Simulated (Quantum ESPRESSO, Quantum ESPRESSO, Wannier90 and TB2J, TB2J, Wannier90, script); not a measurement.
# VPt3: a test of exchange couplings that could not be completed

Aim: exchange couplings of VPt3 from a Wannier model, and a test of them on the energies of other orders.

Main program and level: Quantum ESPRESSO, Wannier90 and TB2J; PBE, plane waves, collinear spins.

### Step 1. Set-up

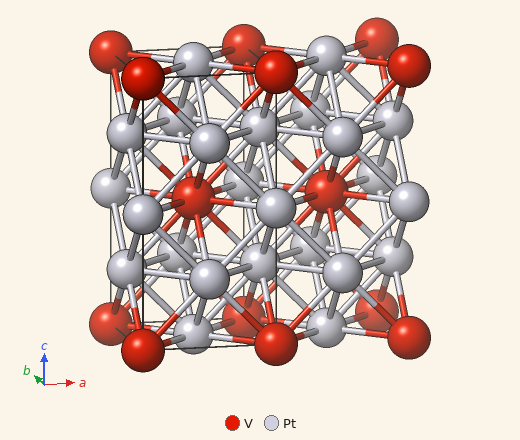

Start, viewed slightly off an axis; vanadium red, platinum light grey. 2×1×1 cells are drawn. This picture shows the conventional cell, with its axes. Some periodic images of atoms are drawn too.

Structure file:

```cif
data_structure
_symmetry_space_group_name_H-M 'I4/mmm'
_symmetry_Int_Tables_number 139
_cell_length_a 3.8610
_cell_length_b 3.8610
_cell_length_c 7.8240
_cell_angle_alpha 90.000
_cell_angle_beta 90.000
_cell_angle_gamma 90.000
_cell_volume 116.63
loop_
_atom_site_label
_atom_site_type_symbol
_atom_site_symmetry_multiplicity
_atom_site_Wyckoff_symbol
_atom_site_fract_x
_atom_site_fract_y
_atom_site_fract_z
_atom_site_occupancy
V1 V 2 a 0.00000 0.00000 0.00000 1
Pt1 Pt 2 b 0.50000 0.50000 0.00000 1
Pt2 Pt 4 d 0.00000 0.50000 0.25000 1
```

The cell is taken from the Crystallography Open Database. 

### Step 2. Self-consistent run

Isotropic couplings come from the two spin channels of a collinear state, so this run has no spin–orbit coupling. It also sets the energy scale for the windows.

Starting order: parallel moments.

The input, scf.in:

```
&control
  calculation = 'scf', prefix = 'w', outdir = './tmp', pseudo_dir = './pseudo'
/
&system
  ibrav = 0, nat = 4, ntyp = 2
  ecutwfc = 57
  occupations = 'smearing', smearing = 'fd', degauss = 0.003675
  nbnd = 55
  nspin = 2
  starting_magnetization(1) = 0.173
  starting_magnetization(2) = 0.050
/
&electrons
  conv_thr = 1e-09, mixing_beta = 0.4, mixing_mode = 'plain', electron_maxstep = 100
/
CELL_PARAMETERS angstrom
 -1.93050000 1.93050000 3.91200000
 1.93050000 -1.93050000 3.91200000
 1.93050000 1.93050000 -3.91200000
ATOMIC_SPECIES
 V 1.0 V.upf
 Pt 1.0 Pt.upf
ATOMIC_POSITIONS crystal
 V 0.00000000 0.00000000 0.00000000
 Pt 0.50000000 0.50000000 0.00000000
 Pt 0.75000000 0.25000000 0.50000000
 Pt 0.25000000 0.75000000 0.50000000
K_POINTS automatic
 10 10 10 0 0 0
```

Run with:

```sh
$ OMP_NUM_THREADS=1 mpirun -n 4 pw.x -nk 4 -in scf.in > scf.out
```

Numbers of over 12 decimals in the logs are rounded to 6 here.

Output:

```text
[excerpt: banner, timings and solver notes left out]
Program PWSCF v.7.5 starts
     bravais-lattice index     =            0
     lattice parameter (alat)  =       9.0149  a.u.
     unit-cell volume          =     393.5456 (a.u.)^3
     number of atoms/cell      =            4
     number of atomic types    =            2
     number of electrons       =        67.00
     number of Kohn-Sham states=           55
     kinetic-energy cutoff     =      57.0000  Ry
     charge density cutoff     =     228.0000  Ry
     scf convergence threshold =      1.0E-09
     mixing beta               =       0.4000
     number of iterations used =            8  plain     mixing
     Exchange-correlation= PBE
                           (   1   4   3   4   0   0   0)
     celldm(1)=   9.014886  celldm(2)=   0.000000  celldm(3)=   0.000000
     celldm(4)=   0.000000  celldm(5)=   0.000000  celldm(6)=   0.000000
     crystal axes: (cart. coord. in units of alat)
               a(1) = (  -0.404677   0.404677   0.820045 )
               a(2) = (   0.404677  -0.404677   0.820045 )
               a(3) = (   0.404677   0.404677  -0.820045 )
     reciprocal axes: (cart. coord. in units 2 pi/alat)
               b(1) = (  0.000000  1.235554  0.609723 )
               b(2) = (  1.235554  0.000000  0.609723 )
               b(3) = (  1.235554  1.235554  0.000000 )
     PseudoPot. # 1 for V  read from file:
     ./pseudo/V.upf
     Pseudo is Norm-conserving + core correction, Zval = 13.0
     Generated using ONCVPSP code by D. R. Hamann
     PseudoPot. # 2 for Pt read from file:
     ./pseudo/Pt.upf
     Pseudo is Norm-conserving + core correction, Zval = 18.0
     Generated using ONCVPSP code by D. R. Hamann
     atomic species   valence    mass     pseudopotential
     V                13.00     1.00000     V ( 1.00)
     Pt               18.00     1.00000     Pt( 1.00)
     Starting magnetic structure
     atomic species   magnetization
     V               0.173
     Pt              0.050
     16 Sym. Ops., with inversion, found
   Cartesian axes
     site n.     atom                  positions (alat units)
         1        V      tau(   1) = (   0.0000000   0.0000000   0.0000000  )
         2        Pt     tau(   2) = (   0.0000000   0.0000000   0.8200446  )
         3        Pt     tau(   3) = (   0.0000000   0.4046769   0.4100223  )
[... cut ...]
     total magnetization       =     0.71 Bohr mag/cell
     absolute magnetization    =     1.02 Bohr mag/cell
     iteration # 16     ecut=    57.00 Ry     beta= 0.40
     total energy              =    -931.19348151 Ry
     estimated scf accuracy    <          7.3E-09 Ry
     total magnetization       =     0.71 Bohr mag/cell
     absolute magnetization    =     1.02 Bohr mag/cell
     iteration # 17     ecut=    57.00 Ry     beta= 0.40
     total energy              =    -931.19348154 Ry
     estimated scf accuracy    <          2.2E-09 Ry
     total magnetization       =     0.71 Bohr mag/cell
     absolute magnetization    =     1.02 Bohr mag/cell
     iteration # 18     ecut=    57.00 Ry     beta= 0.40
     Magnetic moment per site  (integrated on atomic sphere of radius R)
     atom   1 (R=0.236)  charge= 11.3911  magn=  0.7699
     atom   2 (R=0.236)  charge= 16.0051  magn= -0.0443
     atom   3 (R=0.236)  charge= 15.9800  magn= -0.0448
     atom   4 (R=0.236)  charge= 15.9800  magn= -0.0448
     End of self-consistent calculation
     Number of k-points >= 100: set verbosity='high' to print the bands.
     the Fermi energy is    22.4824 ev
!    total energy              =    -931.19348154 Ry
     estimated scf accuracy    <          1.7E-10 Ry
     smearing contrib. (-TS)   =      -0.00210589 Ry
     internal energy E=F+TS    =    -931.19137565 Ry
     The total energy is F=E-TS. E is the sum of the following terms:
     one-electron contribution =    -201.62807652 Ry
     hartree contribution      =     144.03809905 Ry
     xc contribution           =    -165.61061269 Ry
     ewald contribution        =    -707.99078549 Ry
     total magnetization       =     0.71 Bohr mag/cell
     absolute magnetization    =     1.02 Bohr mag/cell
     convergence has been achieved in  18 iterations
     XML data file, charge density, pseudopotentials, collected wavefunctions
     Called by init_run:
     Called by electrons:
     Called by c_bands:
     Called by *egterg:
     Called by h_psi:
                                        0.00s GPU  (    2779 calls)
     General routines
     Parallel routines
=------------------------------------------------------------------------------=
   JOB DONE.
=------------------------------------------------------------------------------=
=------------------------------------------------------------------------------=
   JOB DONE.
=------------------------------------------------------------------------------=
```

It took 10 min on 4 MPI ranks of Arm Neoverse N1, shared host; 41 min of CPU time.

This step gave:

```
Fermi energy           : 22.48 eV
magnetization          : 0.71 μB
absolute magnetization : 1.02 μB
```

Spin moment in the sphere by atom:

```tsv
atom	spin moment in the sphere (μB)
V1	0.770
Pt2	-0.044
Pt3	-0.045
Pt4	-0.045
```

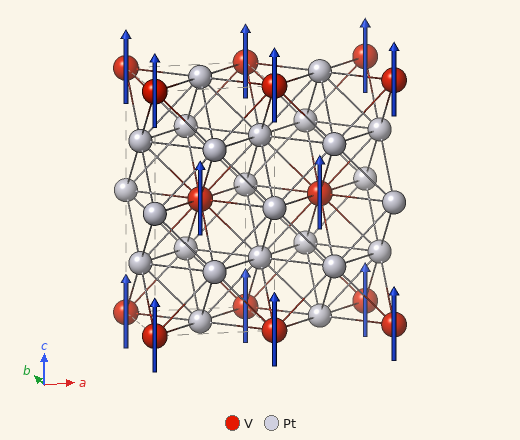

Spin moment in the sphere as arrows, the longest 0.770 μB. Up and down stand for the sign. Arrows give size and sign along the axis of quantisation, drawn up and down the page. 2×1×1 conventional cells are drawn. Some periodic images of atoms are drawn too.

The run ends ferromagnetic; some typed moments changed sign, turned or fell under 0.15 μB.

### Step 3. States on the Wannier mesh

This interface needs every point of a uniform mesh, without symmetry, and many empty states for the outer window.

The input, nscf.in:

```
&control
  calculation = 'nscf', prefix = 'w', outdir = './tmp', pseudo_dir = './pseudo', verbosity = 'low'
/
&system
  ibrav = 0, nat = 4, ntyp = 2
  ecutwfc = 57
  occupations = 'smearing', smearing = 'fd', degauss = 0.003675
  nbnd = 90
  nspin = 2
  starting_magnetization(1) = 0.173
  starting_magnetization(2) = 0.050
  nosym = .true., noinv = .true.
/
&electrons
  conv_thr = 1e-09, mixing_beta = 0.4, mixing_mode = 'plain', electron_maxstep = 100, diago_full_acc = .true.
/
CELL_PARAMETERS angstrom
 -1.93050000 1.93050000 3.91200000
 1.93050000 -1.93050000 3.91200000
 1.93050000 1.93050000 -3.91200000
ATOMIC_SPECIES
 V 1.0 V.upf
 Pt 1.0 Pt.upf
ATOMIC_POSITIONS crystal
 V 0.00000000 0.00000000 0.00000000
 Pt 0.50000000 0.50000000 0.00000000
 Pt 0.75000000 0.25000000 0.50000000
 Pt 0.25000000 0.75000000 0.50000000
K_POINTS crystal
125
 0.0000000000 0.0000000000 0.0000000000 0.00800000
 0.0000000000 0.0000000000 0.2000000000 0.00800000
 0.0000000000 0.0000000000 0.4000000000 0.00800000
 ... (the rest of the uniform mesh)
```

Run with:

```sh
$ OMP_NUM_THREADS=1 mpirun -n 4 pw.x -nk 4 -in nscf.in > nscf.out
```

Output:

```text
[excerpt: banner, timings and solver notes left out]
[banner, memory and clock lines left out]
     bravais-lattice index     =            0
     lattice parameter (alat)  =       9.0149  a.u.
     unit-cell volume          =     393.5456 (a.u.)^3
     number of atoms/cell      =            4
     number of atomic types    =            2
     number of electrons       =        67.00
     number of Kohn-Sham states=           90
     kinetic-energy cutoff     =      57.0000  Ry
     charge density cutoff     =     228.0000  Ry
[...]
new r_m :   0.2361 (alat units)  2.1282 (a.u.) for type    2
     The potential is recalculated from file :
     ./tmp/w.save/charge-density
     Starting wfcs are   40 randomized atomic wfcs +   50 random wfcs
     Band Structure Calculation
     End of band structure calculation
     Number of k-points >= 100: set verbosity='high' to print the bands.
     the Fermi energy is    22.4646 ev
     (compare with:    22.4824 eV, computed in scf)
     XML data file, pseudopotentials, collected wavefunctions
                                        0.00s GPU  (    2340 calls)
                                        0.00s GPU  (    2340 calls)
```

The job ended after 11 min (4 MPI ranks; 44 min of CPU time).

### Step 4. The interface to Wannier90, spin up

Overlaps and projections are written for Wannier90; the same call with spin_component = 'down' serves the other channel.

The input, pw2wan.in:

```
&inputpp
  outdir = './tmp', prefix = 'w', seedname = 'w_up'
  write_mmn = .true., write_amn = .true., spin_component = 'up'
/
```

Run with:

```sh
$ OMP_NUM_THREADS=1 mpirun -n 4 pw2wannier90.x -in pw2wan.in > pw2wannier90_up.out
```

Output:

```text
[excerpt: banner, timings and solver notes left out]
[banner, memory and clock lines left out]
     Reading nscf_save data
     ./tmp/w.save/
     IMPORTANT: XC functional enforced from input :
     Exchange-correlation= PBE
                           (   1   4   3   4   0   0   0)
     Any further DFT definition will be discarded
     Please, verify this is what you really want
     Check: negative core charge=   -0.000004
     Reading collected, re-writing distributed wavefunctions
      Spin CASE ( up )
  Wannier mode is: standalone
  -----------------
  *** Reading nnkp
[...]
[... cut ...]
    0.404677    0.000000    0.410022  2  4  1    1.000000
    0.404677    0.000000    0.410022  2  5  1    1.000000
  Reading data about k-point neighbours
  All neighbours are found
  Opening pp-files
  *** Compute  A projections
  Number of local k points =      250
  AMN calculated
  ---------------
  *** Compute  M
  ---------------
  Number of local k points =      250
  MMN calculated
  *** Orbital terms are not computed
  *** SHC terms are not computed
  ----------------
  *** Write bands
  ----------------
  *** Plot info is not printed
  *** Parity info is not printed
  ------------
  *** Stop pp
  ------------
     Internal routines:
     Internal routines:
```

Run time: 95 s. Hardware: 4 MPI ranks; 6.3 min of CPU time.

### Step 5. Wannier90, spin up

The subspace is chosen for smoothness across the zone with the frozen states kept; with no localisation steps the functions are the projections of the trial orbitals on that subspace.

The input, w_up.win:

```
num_wann = 36
num_bands = 74
exclude_bands = 1-16
dis_win_max = 65.93
dis_froz_max = 25.48
dis_num_iter = 100
dis_conv_tol = 1e-7
dis_mix_ratio = 0.8
num_iter = 0
conv_tol = 1e-6
conv_window = 4
num_print_cycles = 50
guiding_centres = true
write_hr = true
write_xyz = true
begin projections
f=0.000000,0.000000,0.000000:s;p;d
f=0.500000,0.500000,0.000000:s;p;d
f=0.750000,0.250000,0.500000:s;p;d
f=0.250000,0.750000,0.500000:s;p;d
end projections
begin unit_cell_cart
ang
 -1.93050000 1.93050000 3.91200000
 1.93050000 -1.93050000 3.91200000
 1.93050000 1.93050000 -3.91200000
end unit_cell_cart
begin atoms_frac
V 0.00000000 0.00000000 0.00000000
Pt 0.50000000 0.50000000 0.00000000
Pt 0.75000000 0.25000000 0.50000000
Pt 0.25000000 0.75000000 0.50000000
end atoms_frac
mp_grid = 5 5 5
begin kpoints
 0.0000000000 0.0000000000 0.0000000000
 0.0000000000 0.0000000000 0.2000000000
 0.0000000000 0.0000000000 0.4000000000
 ... (the rest of the uniform mesh)
end kpoints
```

Run with:

```sh
$ OMP_NUM_THREADS=1 mpirun -n 4 wannier90.x w_up > wannier90_up.out
```

Output:

```text
[excerpt: banners, tables of k-points and intermediate centres left out]
                                    SYSTEM
                                    ------
                              Lattice Vectors (Ang)
                    a_1    -1.930500   1.930500   3.912000
                    a_2     1.930500  -1.930500   3.912000
                    a_3     1.930500   1.930500  -3.912000
                   Unit Cell Volume:      58.31744  (Ang^3)
                        Reciprocal-Space Vectors (Ang^-1)
                    b_1     0.000000   1.627347   0.803066
[...]
 All done: wannier90 exiting
```

Wannier90's subspace iteration was stopped at its cap, which is common practice; the check of the interpolation is the first test of the model.

Numbers from this step:

| Item | Value |
| --- | --- |
| gauge-invariant spread | 27.97 Å² |
| diagonal spread | 1.58e-4 Å² |
| off-diagonal spread | 20.65 Å² |
| total spread | 48.63 Å² |

Interpolated by postw90 (geninterp) along a path through the zone, the model misses the run's bands near the Fermi energy by 10 meV r.m.s. (59 meV at most).

### Step 6. Wannier90, spin down

w_dn.win is the same file as w_up.win; the overlaps are those of the other spin channel.

Run with:

```sh
$ OMP_NUM_THREADS=1 mpirun -n 4 wannier90.x w_dn > wannier90_dn.out
```

Output:

```text
[excerpt: banners, tables of k-points and intermediate centres left out]
                                    SYSTEM
                                    ------
                              Lattice Vectors (Ang)
                    a_1    -1.930500   1.930500   3.912000
                    a_2     1.930500  -1.930500   3.912000
                    a_3     1.930500   1.930500  -3.912000
                   Unit Cell Volume:      58.31744  (Ang^3)
                        Reciprocal-Space Vectors (Ang^-1)
                    b_1     0.000000   1.627347   0.803066
[...]
 All done: wannier90 exiting
```

Wannier90's subspace iteration was stopped at its cap, which is common practice; the check of the interpolation is the first test of the model.

This step gave:

```yaml
gauge_invariant_spread: 28.03 Å²
diagonal_spread: 1.47e-4 Å²
off_diagonal_spread: 20.68 Å²
total_spread: 48.72 Å²
```

Interpolated by postw90 (geninterp) along a path through the zone, the model misses the run's bands near the Fermi energy by 8.9 meV r.m.s. (46 meV at most).

### Step 7. Couplings by TB2J

Run with:

```sh
$ OMP_NUM_THREADS=1 wann2J.py --posfile POSCAR --efermi 22.4824 --kmesh 9 9 9 --elements Pt V --prefix_up w_up --prefix_down w_dn --emin -11.1 --nz 60 --rcut 8 --np 1 --output_path TB2J_results > tb2j.out
```

Output:

```text
TB2J version 0.9.22
Copyright (C) 2018-2026  TB2J group.
This software is distributed with the 2-Clause BSD License, without any warranty. For more details, see the LICENSE file delivered with this software.
Reading atomic structure from file ./POSCAR.
Reading Wannier90 hamiltonian: spin up.
Reading Wannier90 hamiltonian: spin down.
Starting to calculate exchange.
Using CPU for calculation.
starting to prepare eigenvalues and eigenvectors for 729 k-points...
Finished preparing eigenvalues and eigenvectors.
starting to prepare eigenvalues and eigenvectors for 729 k-points...
Finished preparing eigenvalues and eigenvectors.
A gap is found at -10.385938, set emin to it.
Green's function Calculation started.
All calculation finished. The results are in TB2J_results directory.
```

The first shells as TB2J gives them (meV; mean, least and largest), not tested:

```tsv
pair	distance (Å)	pairs	mean	least	largest
Pt-Pt	2.730	8	0.0014	0.0014	0.0014
Pt-V opposed	2.730	8	-0.181	-0.181	-0.181
Pt-Pt	2.748	16	0.0022	0.0022	0.0022
Pt-V opposed	2.748	16	-0.112	-0.112	-0.112
Pt-Pt	3.861	12	1.7e-4	-1.0e-4	3.0e-4
```

(Continued in part 2 of 2.)

[Logs and program files are shortened in this print: banners, set-up blocks, solver, clock and traceback lines can be left out without a mark of their own.]

[Logs are printed without paths, hosts, clocks, repeated set-up lines and the standing remarks that a program may print on its own settings, such as how far it seeks lower states.]

[Hosts, paths, dates, database ids (printed as entryN), source tags and the programs' standing remarks are cut or masked in the printed files.]

[Where a cell is said to come from a database of computed structures, the database is the Materials Project.]

[Lattice constants of own cells that a recipe calls measured were typed without a cited source.]
